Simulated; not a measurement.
# Na2MgSb2O6: a trial structure relaxed, part 2 of 3

Where does Na2MgSb2O6 go from the start given, structure listed in a database for this formula (P1, No. 1)?

DFT PBE, scalar-relativistic, plane waves, PAW.

## Step 3: Relaxing cell and atoms

input.yaml

```yaml
crystal:
  lattice:
    - [5.3835096052, 0.0, 0.0]
    - [1.9294422872, 5.1742054113, 0.0]
    - [2.6893652921, -0.0805441948, 5.5645811186]
  atoms:
    - { symbol: Na, position: [0.84990341, 0.93844522, 0.77090503] }
    - { symbol: Na, position: [0.0430259, 0.39458264, 0.50478448] }
    - { symbol: Mg, position: [0.12728725, 0.93739761, 0.17026948] }
    - { symbol: Sb, position: [0.3248213, 0.44466159, 0.85268093] }
    - { symbol: Sb, position: [0.6544071, 0.46193318, 0.17468398] }
    - { symbol: O, position: [0.93925892, 0.6749395, 0.10638084] }
    - { symbol: O, position: [0.28362708, 0.69761239, 0.40494612] }
    - { symbol: O, position: [0.53345615, 0.68716969, 0.91943295] }
    - { symbol: O, position: [0.02577283, 0.22146074, 0.91651685] }
    - { symbol: O, position: [0.44277668, 0.23933927, 0.11202073] }
    - { symbol: O, position: [0.78608039, 0.21912417, 0.40071161] }
basis:
  ecutwfc: 420
kpoints:
  mp_grid: { grid: [6, 6, 6] }
hamiltonian:
  xc: pbe
scf:
  occupations: { method: gaussian, width: 0.02 }
output:
  forces: true
  stress: true
  eigenvalues: true
relax:
  adjacent_minimum: "off"
  f_tol: 0.01
  max_steps: 80
  cell: { stress_tol: 0.05 }
```

Command:

```console
$ dft run input.yaml --threads 1 --pin off --max-ram 2560MiB --backend cpu --events-out ev --progress --plain --runs-dir out
```

The log of the run:

```text
Warning: RAYON_NUM_THREADS=1 ignored (pool sized by the plan → 1); use --threads N
[... 11 set-up lines as earlier in the session ...]
Crystal: 11 atoms, lattice volume = 155.004 Å³
Basis set: ecut = 420 eV, 3017 PW (Γ), exchange–correlation on 72×80×90 points (8 copies of the dense FFT grid, shifted against one another)
Bands: 58, of which v1, the nominal top of the filled ones, is band 47 counted from 1 (46 counted from 0)
[... 2 set-up lines as earlier in the session ...]
k-points: 112 of 216 (time reversal used)
[... 12 set-up lines as earlier in the session ...]
SCF iter   1: F=—  HF=-21273.439453 eV  |F-HF|=—  |Δ(HF+E_count)|=         —  Δρ=2.94e-3  dr2=1.16e-2  ethr=1.77e-3  ⟨swp⟩=6.1  Hψ=25440  notcnv=0  defer=11
preconditioner: auto → Resta (q_TF=auto, 2.510 Å⁻¹)  ε∞=3.1  [insulator: Δε(μ)=2.433 eV  Ē_g=16.327 eV  σ=0.020 eV  W_gap=1.00  n_scr=40 (ndim 8)  ℏωp=23.5 eV  f_vac=0.124  D(μ)=0.00/eV (n_scr^D=0)  ε∞_Penn≈3.1]
SCF iter   2: F=—  HF=-21273.435898 eV  |F-HF|=—  |Δ(HF+E_count)|=   3.56e-3  Δρ=1.61e-3  dr2=2.48e-3  ethr=1.24e-5  ⟨swp⟩=2.0  Hψ=12651  notcnv=0  defer=677
SCF iter   3: F=—  HF=-21273.435898 eV  |F-HF|=—  |Δ(HF+E_count)|=   4.84e-7  Δρ=6.97e-4  dr2=6.27e-4  ethr=2.64e-6  ⟨swp⟩=2.0  Hψ=8631  notcnv=0  defer=677
SCF iter   4: F=—  HF=-21273.436037 eV  |F-HF|=—  |Δ(HF+E_count)|=   1.38e-4  Δρ=2.49e-4  dr2=7.88e-5  ethr=6.67e-7  ⟨swp⟩=2.0  Hψ=8012  notcnv=0  defer=677
SCF iter   5: F=—  HF=-21273.436105 eV  |F-HF|=—  |Δ(HF+E_count)|=   6.82e-5  Δρ=7.92e-5  dr2=1.06e-5  ethr=8.39e-8  ⟨swp⟩=2.0  Hψ=9223  notcnv=0  defer=677
SCF iter   6: F=—  HF=-21273.436109 eV  |F-HF|=—  |Δ(HF+E_count)|=   4.71e-6  Δρ=4.96e-5  dr2=3.29e-6  ethr=1.13e-8  ⟨swp⟩=2.0  Hψ=10411  notcnv=0  defer=677
SCF iter   7: F=—  HF=-21273.436109 eV  |F-HF|=—  |Δ(HF+E_count)|=   1.58e-7  Δρ=1.74e-5  dr2=3.73e-7  ethr=3.50e-9  ⟨swp⟩=2.0  Hψ=9039  notcnv=0  defer=677
SCF iter   8: F=—  HF=-21273.436109 eV  |F-HF|=—  |Δ(HF+E_count)|=   1.19e-7  Δρ=1.08e-5  dr2=1.66e-7  ethr=1.06e-10  ⟨swp⟩=11.2  Hψ=31404  notcnv=0
SCF iter   9: F=-21273.436109 eV  HF=-21273.436109 eV  |F-HF|=4.21e-9  |Δ(HF+E_count)|=   5.72e-8  Δρ=2.74e-6  dr2=1.13e-8  ethr=1.06e-10  ⟨swp⟩=5.0  Hψ=24619  notcnv=0
SCF 1 converged in 9 iterations: F = -21273.436109 eV  dr2 = 1.13e-8
relax step   1: F+E_penalty+E_count = -21273.43610947 eV  Δ(F+E_penalty+E_count) = +0.000e0 eV  max|allowed force component| = 7.517e-2 eV/Å  Δτ_max = 0.0000 Å  P = +0.395 GPa  Ω = 155.004 Å³  (9 SCF iters, dr2 threshold 1.00e-7 eV, accepted)
Crystal: 11 atoms, lattice volume = 156.016 Å³
Basis set: ecut = 420 eV, 3043 PW (Γ), exchange–correlation on 72×80×90 points (8 copies of the dense FFT grid, shifted against one another)
Initial density: handed on by an earlier stage of this run
Initial wavefunctions: those handed on with the density
iter 1 solved again at ethr=4.11e-6 eV; its pass at ethr=3.10e-3 eV (dr2=3.86e-3 eV) is discarded
SCF iter   1: F=—  HF=-21273.438400 eV  |F-HF|=—  |Δ(HF+E_count)|=         —  Δρ=2.13e-3  dr2=3.94e-3  ethr=4.11e-6  ⟨swp⟩=3.1  Hψ=27481  notcnv=0
preconditioner: auto → Resta (q_TF=auto, 2.507 Å⁻¹)  ε∞=3.1  [insulator: Δε(μ)=2.431 eV  Ē_g=16.281 eV  σ=0.020 eV  W_gap=1.00  n_scr=40 (ndim 8)  ℏωp=23.4 eV  f_vac=0.127  D(μ)=0.00/eV (n_scr^D=0)  ε∞_Penn≈3.1]
SCF iter   2: F=—  HF=-21273.437540 eV  |F-HF|=—  |Δ(HF+E_count)|=   8.59e-4  Δρ=1.06e-3  dr2=9.46e-4  ethr=4.11e-6  ⟨swp⟩=2.7  Hψ=10922  notcnv=0
SCF iter   3: F=—  HF=-21273.437438 eV  |F-HF|=—  |Δ(HF+E_count)|=   1.02e-4  Δρ=4.76e-4  dr2=3.16e-4  ethr=1.01e-6  ⟨swp⟩=2.2  Hψ=10019  notcnv=0
SCF iter   4: F=—  HF=-21273.437378 eV  |F-HF|=—  |Δ(HF+E_count)|=   5.99e-5  Δρ=1.20e-4  dr2=2.27e-5  ethr=3.36e-7  ⟨swp⟩=2.0  Hψ=9607  notcnv=0
SCF iter   5: F=—  HF=-21273.437378 eV  |F-HF|=—  |Δ(HF+E_count)|=   2.98e-7  Δρ=5.64e-5  dr2=4.67e-6  ethr=2.41e-8  ⟨swp⟩=2.0  Hψ=10660  notcnv=0
SCF iter   6: F=-21273.437379 eV  HF=-21273.437379 eV  |F-HF|=1.74e-7  |Δ(HF+E_count)|=   5.29e-7  Δρ=2.43e-5  dr2=9.23e-7  ethr=1.17e-9  ⟨swp⟩=7.5  Hψ=28978  notcnv=0
SCF 2 converged in 6 iterations: F = -21273.437379 eV  dr2 = 9.23e-7
relax step   2: F+E_penalty+E_count = -21273.43737918 eV  Δ(F+E_penalty+E_count) = -1.270e-3 eV  max|allowed force component| = 1.034e-1 eV/Å  Δτ_max = 0.0170 Å  P = -0.028 GPa  Ω = 156.016 Å³  energy of the carried Pulay correction = -3.088e-3 eV  (6 SCF iters, dr2 threshold 1.10e-6 eV, accepted)
Crystal: 11 atoms, lattice volume = 156.248 Å³
Basis set: ecut = 420 eV, 3049 PW (Γ), exchange–correlation on 72×80×90 points (8 copies of the dense FFT grid, shifted against one another)
iter 1 solved again at ethr=1.49e-6 eV; its pass at ethr=3.10e-3 eV (dr2=1.40e-3 eV) is discarded
SCF iter   1: F=—  HF=-21273.439151 eV  |F-HF|=—  |Δ(HF+E_count)|=         —  Δρ=1.29e-3  dr2=1.41e-3  ethr=1.49e-6  ⟨swp⟩=2.9  Hψ=27143  notcnv=0
preconditioner: auto → Resta (q_TF=auto, 2.507 Å⁻¹)  ε∞=3.1  [insulator: Δε(μ)=2.424 eV  Ē_g=16.278 eV  σ=0.020 eV  W_gap=1.00  n_scr=40 (ndim 8)  ℏωp=23.4 eV  f_vac=0.127  D(μ)=0.00/eV (n_scr^D=0)  ε∞_Penn≈3.1]
SCF iter   2: F=—  HF=-21273.438847 eV  |F-HF|=—  |Δ(HF+E_count)|=   3.04e-4  Δρ=6.77e-4  dr2=4.00e-4  ethr=1.49e-6  ⟨swp⟩=2.5  Hψ=11063  notcnv=0
SCF iter   3: F=—  HF=-21273.438815 eV  |F-HF|=—  |Δ(HF+E_count)|=   3.10e-5  Δρ=4.46e-4  dr2=2.90e-4  ethr=4.25e-7  ⟨swp⟩=2.0  Hψ=9968  notcnv=0
SCF iter   4: F=—  HF=-21273.438757 eV  |F-HF|=—  |Δ(HF+E_count)|=   5.83e-5  Δρ=5.92e-5  dr2=5.18e-6  ethr=3.09e-7  ⟨swp⟩=2.0  Hψ=8214  notcnv=0
SCF iter   5: F=—  HF=-21273.438758 eV  |F-HF|=—  |Δ(HF+E_count)|=   6.73e-7  Δρ=3.49e-5  dr2=1.63e-6  ethr=5.51e-9  ⟨swp⟩=2.0  Hψ=11084  notcnv=0
SCF iter   6: F=-21273.438758 eV  HF=-21273.438758 eV  |F-HF|=5.89e-8  |Δ(HF+E_count)|=   9.13e-8  Δρ=1.57e-5  dr2=3.40e-7  ethr=7.11e-10  ⟨swp⟩=6.7  Hψ=28229  notcnv=0
SCF 3 converged in 6 iterations: F = -21273.438758 eV  dr2 = 3.40e-7
relax step   3: F+E_penalty+E_count = -21273.43875782 eV  Δ(F+E_penalty+E_count) = -1.379e-3 eV  max|allowed force component| = 4.279e-2 eV/Å  Δτ_max = 0.0130 Å  P = -0.107 GPa  Ω = 156.248 Å³  energy of the carried Pulay correction = -3.792e-3 eV  (6 SCF iters, dr2 threshold 6.68e-7 eV, accepted)
[... from here on, the SCF cycles and remarks between the steps are left out ...]
relax step   4: F+E_penalty+E_count = -21273.44075304 eV  Δ(F+E_penalty+E_count) = -1.995e-3 eV  max|allowed force component| = 4.308e-2 eV/Å  Δτ_max = 0.0307 Å  P = -0.020 GPa  Ω = 156.254 Å³  energy of the carried Pulay correction = -3.809e-3 eV  (7 SCF iters, dr2 threshold 1.14e-7 eV, accepted)
relax step   5: F+E_penalty+E_count = -21273.44214966 eV  Δ(F+E_penalty+E_count) = -1.397e-3 eV  max|allowed force component| = 4.498e-2 eV/Å  Δτ_max = 0.0257 Å  P = -0.013 GPa  Ω = 156.191 Å³  energy of the carried Pulay correction = -3.620e-3 eV  (7 SCF iters, dr2 threshold 1.16e-7 eV, accepted)
relax step   6: F+E_penalty+E_count = -21273.44808730 eV  Δ(F+E_penalty+E_count) = -5.938e-3 eV  max|allowed force component| = 1.002e-1 eV/Å  Δτ_max = 0.1100 Å  P = -0.028 GPa  Ω = 155.563 Å³  energy of the carried Pulay correction = -1.710e-3 eV  (9 SCF iters, dr2 threshold 1.26e-7 eV, accepted)
relax step   7: F+E_penalty+E_count = -21273.45051141 eV  Δ(F+E_penalty+E_count) = -2.424e-3 eV  max|allowed force component| = 5.034e-2 eV/Å  Δτ_max = 0.0810 Å  P = +0.028 GPa  Ω = 155.312 Å³  energy of the carried Pulay correction = -9.421e-4 eV  (7 SCF iters, dr2 threshold 6.28e-7 eV, accepted)
relax step   8: F+E_penalty+E_count = -21273.45042690 eV  Δ(F+E_penalty+E_count) = +8.451e-5 eV  max|allowed force component| = 2.644e-2 eV/Å  Δτ_max = 0.0119 Å  P = -0.024 GPa  Ω = 155.517 Å³  energy of the carried Pulay correction = -1.569e-3 eV  (7 SCF iters, dr2 threshold 1.58e-7 eV, accepted)
relax step   9: F+E_penalty+E_count = -21273.45093446 eV  Δ(F+E_penalty+E_count) = -5.076e-4 eV  max|allowed force component| = 1.924e-2 eV/Å  Δτ_max = 0.0139 Å  P = +0.028 GPa  Ω = 155.442 Å³  energy of the carried Pulay correction = -1.340e-3 eV  (7 SCF iters, dr2 threshold 4.37e-8 eV, accepted)
relax step  10: F+E_penalty+E_count = -21273.45104472 eV  Δ(F+E_penalty+E_count) = -1.103e-4 eV  max|allowed force component| = 1.099e-2 eV/Å  Δτ_max = 0.0191 Å  P = -0.008 GPa  Ω = 155.458 Å³  energy of the carried Pulay correction = -1.389e-3 eV  (8 SCF iters, dr2 threshold 2.31e-8 eV, accepted)
relax step  11: F+E_penalty+E_count = -21273.45118926 eV  Δ(F+E_penalty+E_count) = -1.445e-4 eV  max|allowed force component| = 6.983e-3 eV/Å  Δτ_max = 0.0171 Å  P = -0.005 GPa  Ω = 155.422 Å³  energy of the carried Pulay correction = -1.280e-3 eV  (9 SCF iters, dr2 threshold 7.55e-9 eV, accepted)
relax step  12: F+E_penalty+E_count = -21273.45306866 eV  Δ(F+E_penalty+E_count) = -1.879e-3 eV  max|allowed force component| = 6.949e-3 eV/Å  Δτ_max = 0.0000 Å  P = +0.014 GPa  Ω = 155.422 Å³  stress off target by 8.24e-2 GPa  SCF on the basis re-selected at this cell (its energy is not comparable with the rows above)  (7 SCF iters)
relax step  13: F+E_penalty+E_count = -21273.45292274 eV  Δ(F+E_penalty+E_count) = +1.459e-4 eV  max|allowed force component| = 5.534e-3 eV/Å  Δτ_max = 0.0043 Å  P = -0.004 GPa  Ω = 155.502 Å³  energy of the carried Pulay correction = -2.267e-4 eV  (7 SCF iters, dr2 threshold 1.70e-8 eV, accepted)
iter 1 solved again at ethr=1.55e-7 eV; its pass at ethr=3.10e-3 eV (dr2=1.45e-4 eV) is discarded
SCF iter   1: F=—  HF=-21273.453090 eV  |F-HF|=—  |Δ(HF+E_count)|=         —  Δρ=4.75e-5  dr2=9.26e-8  ethr=1.55e-7  ⟨swp⟩=3.1  Hψ=45082  notcnv=0
SCF iter   2: F=—  HF=-21273.453142 eV  |F-HF|=—  |Δ(HF+E_count)|=   5.19e-5  Δρ=2.40e-5  dr2=2.48e-8  ethr=9.85e-11  ⟨swp⟩=3.3  Hψ=15945  notcnv=0
SCF iter   3: F=—  HF=-21273.453171 eV  |F-HF|=—  |Δ(HF+E_count)|=   2.85e-5  Δρ=5.55e-6  dr2=6.27e-9  ethr=2.64e-11  ⟨swp⟩=2.0  Hψ=11536  notcnv=0
SCF iter   4: F=—  HF=-21273.453172 eV  |F-HF|=—  |Δ(HF+E_count)|=   1.37e-6  Δρ=7.56e-7  dr2=6.29e-10  ethr=6.67e-12  ⟨swp⟩=2.0  Hψ=8851  notcnv=0
SCF iter   5: F=-21273.453172 eV  HF=-21273.453172 eV  |F-HF|=5.35e-10  |Δ(HF+E_count)|=   5.08e-9  Δρ=2.60e-7  dr2=1.03e-10  ethr=1.00e-12  ⟨swp⟩=3.2  Hψ=25503  notcnv=0
SCF 14 converged in 5 iterations: F = -21273.453172 eV  dr2 = 1.03e-10
relax step  14: F+E_penalty+E_count = -21273.45317207 eV  Δ(F+E_penalty+E_count) = -2.493e-4 eV  max|allowed force component| = 5.536e-3 eV/Å  Δτ_max = 0.0000 Å  P = -0.003 GPa  Ω = 155.502 Å³  stress off target by 4.40e-2 GPa  SCF on the basis re-selected at this cell (its energy is not comparable with the rows above)  (5 SCF iters)
basis re-selected at this cell: Δ(F+E_penalty+E_count) = -2.493e-4 eV, ΔP = +0.001 GPa vs the last step (what re-selecting the basis moved, of the pressure what is left beyond the Pulay correction that the steps carried, after the strain that the cell walked since its last selection, with what the two solves' SCF thresholds leave and, on support functions, any second-order correction that the steps lacked; it is no measure of the basis error at this ecutwfc). This SCF's stress stands 4.40e-2 GPa from its target on what of the cell is left free (relax.cell.stress_tol is 5.00e-2 GPa) and its largest allowed force component is 5.54e-3 eV/Å (relax.f_tol is 1.00e-2 eV/Å): within both
SCF converged after 5 iterations
Free energy (F): -21273.453172 eV
Harris-Foulkes:  -21273.453172 eV  (|F-HF|=5.35e-10)
Internal energy: -21273.453172 eV  (E = F + TS)
E sigma→0 (E₀):  -21273.453172 eV
Fermi energy:    7.828788 eV
--- Per-component energies (eV) ---
  E_band       = -1157.097575
  E_kinetic    = 1787.858455
  E_local      = -10022.582026  (includes V_loc(G=0)·N_el)
  E_nonlocal   = 1346.639318
  E_hartree    = 3976.919561
  E_xc         = -829.989949
  E_vxc        = -899.714623  (∫ρ·V_xc dr)
  E_paw        = -10925.172796  (= ΣΔE_a)
  E_vpaw       = -1323.152503  (= ΣTr[D̂ρ^β])
  E_aug_tail   = 0.014455  (compensation charges beyond the density's cutoff)
  E_ewald      = -6607.140188
  E_smearing   = -0.000000  (= −TS)
  E_closure    = -0.000000  (closes the sum)
  Σ components = -21273.453172   (vs F -21273.453172, Δ=0.00e0)
--- Forces (eV/Å), atoms counted from 1 ---
  atom   1  Na    -0.00134612    -0.00141945     0.00024467
  atom   2  Na     0.00525276     0.00311368    -0.00079403
  atom   3  Mg    -0.00079395     0.00204061     0.00160471
  atom   4  Sb    -0.00346385    -0.00069785    -0.00040393
  atom   5  Sb    -0.00553571     0.00212616     0.00106329
  atom   6  O     -0.00135110    -0.00194113    -0.00195928
  atom   7  O     -0.00229085    -0.00315605     0.00218826
  atom   8  O      0.00073604    -0.00112369     0.00151522
  atom   9  O      0.00526125     0.00020995    -0.00368414
  atom  10  O      0.00318736     0.00151024    -0.00274116
  atom  11  O      0.00034509    -0.00066826     0.00296553
  max |Σ_I F_I| component: 5.80e-6 eV/Å
--- Stress (GPa, compression-positive) ---
       -0.027896      -0.011561      -0.003218
       -0.011560      -0.011829       0.026825
       -0.003218       0.026825       0.030033
  P = ⅓ Tr σ = -0.0032 GPa (-0.032 kbar)
--- Band table (eV; the first three rows and the last of 112) ---
  k-point 0: bands = ["-67.2325", "-43.9772", "-43.8568", "-34.0354", "-33.9891", "-33.9470", "-22.6321", "-22.5894", "-22.5303", "-22.4823", "-22.4245", "-21.9695", "-21.9440", "-21.9332", "-21.8460", "-21.8196", "-15.9728", "-15.8965", "-15.8788", "-15.8230", "-15.7915", "-15.7634", "-12.5687", "-10.9529", "-10.8555", "-10.5168", "-10.3687", "-9.7945", "-2.6197", "-0.9201", "0.6842", "1.7770", "1.9522", "1.9820", "2.4399", "3.3015", "3.9345", "4.1658", "4.1873", "4.4668", "4.7769", "4.8438", "5.0644", "5.1260", "5.1644", "5.2193", "5.6044", "9.0314", "9.7578", "11.7663", "12.3362", "12.7238", "13.3252", "13.5231", "14.6752", "15.0170", "15.4029", "15.4752"]
  k-point 1: bands = ["-67.2325", "-43.9772", "-43.8568", "-34.0354", "-33.9891", "-33.9470", "-22.6321", "-22.5894", "-22.5303", "-22.4823", "-22.4245", "-21.9695", "-21.9440", "-21.9332", "-21.8459", "-21.8194", "-15.9726", "-15.8965", "-15.8790", "-15.8231", "-15.7927", "-15.7636", "-12.5532", "-10.9563", "-10.8517", "-10.5437", "-10.3667", "-9.7948", "-2.5853", "-0.9254", "0.6692", "1.7874", "1.9868", "2.0253", "2.4575", "3.3074", "3.9385", "3.9640", "4.1908", "4.4444", "4.6751", "4.7849", "5.0587", "5.1041", "5.1761", "5.1817", "5.9989", "9.0297", "9.8396", "11.6532", "11.9615", "12.6287", "13.3669", "13.7201", "14.8459", "15.0088", "15.3139", "15.5297"]
  k-point 2: bands = ["-67.2325", "-43.9772", "-43.8568", "-34.0354", "-33.9891", "-33.9470", "-22.6323", "-22.5896", "-22.5304", "-22.4823", "-22.4246", "-21.9694", "-21.9440", "-21.9330", "-21.8458", "-21.8191", "-15.9721", "-15.8965", "-15.8794", "-15.8233", "-15.7949", "-15.7640", "-12.5214", "-10.9622", "-10.8451", "-10.5959", "-10.3649", "-9.7954", "-2.5155", "-0.9355", "0.6406", "1.8059", "2.0216", "2.2419", "2.4518", "3.1423", "3.6514", "3.9620", "4.1856", "4.4178", "4.6233", "4.8093", "5.0366", "5.0887", "5.1546", "5.1972", "6.4381", "9.0510", "9.9295", "11.4770", "11.5381", "12.4667", "13.1441", "14.2399", "14.9138", "14.9490", "15.1861", "15.7340"]
  k-point 111: bands = ["-67.2325", "-43.9771", "-43.8569", "-34.0354", "-33.9891", "-33.9470", "-22.6325", "-22.5903", "-22.5295", "-22.4829", "-22.4243", "-21.9702", "-21.9426", "-21.9316", "-21.8470", "-21.8192", "-15.9698", "-15.8953", "-15.8861", "-15.8280", "-15.7865", "-15.7696", "-11.8781", "-11.7689", "-10.7357", "-10.6295", "-10.4209", "-9.8263", "-1.7027", "-1.5071", "1.2982", "1.6388", "1.9756", "2.2489", "2.4553", "3.3290", "3.5011", "3.6295", "4.1293", "4.2607", "4.4737", "4.7025", "4.9130", "5.0698", "5.1515", "5.2619", "6.3849", "9.5073", "10.2678", "10.9006", "11.8895", "12.9905", "13.6999", "13.8785", "14.3393", "14.8301", "15.2410", "15.6866"]
--- Relaxed structure (12 steps of the walk, 12 accepted, 2 SCFs on fresh bases) ---
  F+E_penalty+E_count = -21273.45317207 eV   max|allowed force component| = 5.536e-3 eV/Å   (the final SCF, on the basis selected at the relaxed cell)
  cell:  # Å, volume = 155.5019 Å³
    - [5.371711859996193, -0.052335401884446964, 0.0016309149604579573]
    - [1.874913325676582, 5.145496236720786, 0.03315760731763735]
    - [2.6859404305451835, -0.07150312947203662, 5.606576758334305]
  atoms:
    - { symbol: Na, position: [0.8544586984438585, 0.9465902113275627, 0.7789689378351232] }
    - { symbol: Na, position: [-0.00804138677827454, 0.446696840428219, 0.5031684295784048] }
    - { symbol: Mg, position: [0.1582883450312136, 0.9468417892351852, 0.1695037527025674] }
    - { symbol: Sb, position: [0.3167361921317859, 0.44660444220730766, 0.8536902060183441] }
    - { symbol: Sb, position: [0.6558234722996334, 0.4472346696797849, 0.17500378255681162] }
    - { symbol: O, position: [0.9434589348402228, 0.6666199372972477, 0.109520124485471] }
    - { symbol: O, position: [0.29717903652239386, 0.6880922508067406, 0.3995913074390016] }
    - { symbol: O, position: [0.5446767367625827, 0.678326535579343, 0.9175593347306871] }
    - { symbol: O, position: [0.024677228094026837, 0.21520041782442764, 0.9176089857867135] }
    - { symbol: O, position: [0.4337603262995527, 0.22761029589029483, 0.1093483263027627] }
    - { symbol: O, position: [0.7893994263530039, 0.2068486097238867, 0.3993698125641117] }
```

Run time: 30 min. Hardware: 1 thread of Arm Neoverse V1, shared host; peak memory 0.89 GiB.

Relaxation path:

```csv
step,E - E(step 1) (eV/cell),largest force component (eV/Å),pressure (GPa),volume (Å³)
1,0.0000,0.0752,0.40,155.00
2,-0.0013,0.1034,-0.03,156.02
3,-0.0026,0.0428,-0.11,156.25
4,-0.0046,0.0431,-0.02,156.25
5,-0.0060,0.0450,-0.01,156.19
6,-0.0120,0.1002,-0.03,155.56
7,-0.0144,0.0503,0.03,155.31
8,-0.0143,0.0264,-0.02,155.52
9,-0.0148,0.0192,0.03,155.44
10,-0.0149,0.0110,-0.01,155.46
11,-0.0151,0.0070,-0.01,155.42
12,-0.0170,0.0069,0.01,155.42
13,-0.0168,0.0055,0.00,155.50
14,-0.0171,0.0055,0.00,155.50
```

Step 1 is the start. Steps 12, 14 each repeat the geometry before them on a plane-wave basis chosen anew, so the energy can jump there without any move.

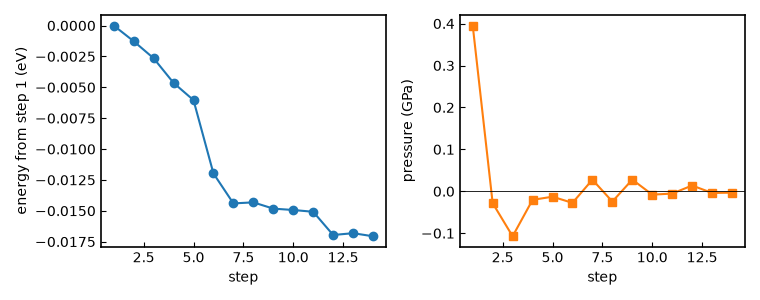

Energy and pressure along the relaxation.

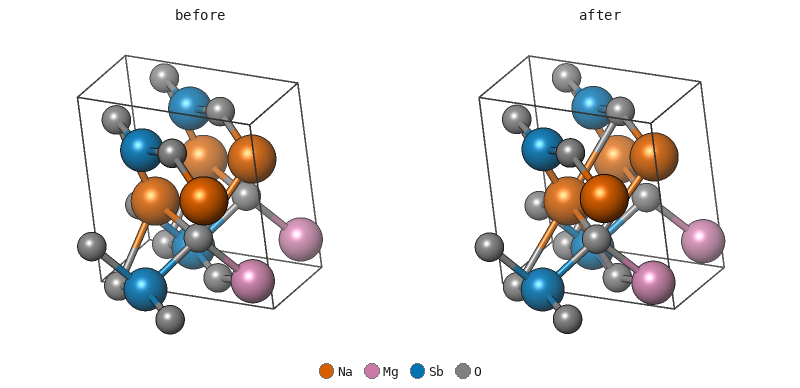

Before and after, at one scale.

|  | before | after | change |
| --- | --- | --- | --- |
| a (Å) | 5.384 | 5.372 | -0.2 % |
| b (Å) | 5.522 | 5.477 | -0.8 % |
| c (Å) | 6.181 | 6.217 | +0.6 % |
| α (°) | 81.96 | 81.80 | -0.2 % |
| β (°) | 64.21 | 64.38 | +0.3 % |
| γ (°) | 69.55 | 70.54 | +1.4 % |
| volume (Å³/atom) | 14.09 | 14.14 | +0.3 % |
| shortest distance (Å) | 1.981 | 1.976 | -0.2 % |
| space group (0.01 Å) | P1 | P1 | same |

[end of part 2 of 3]
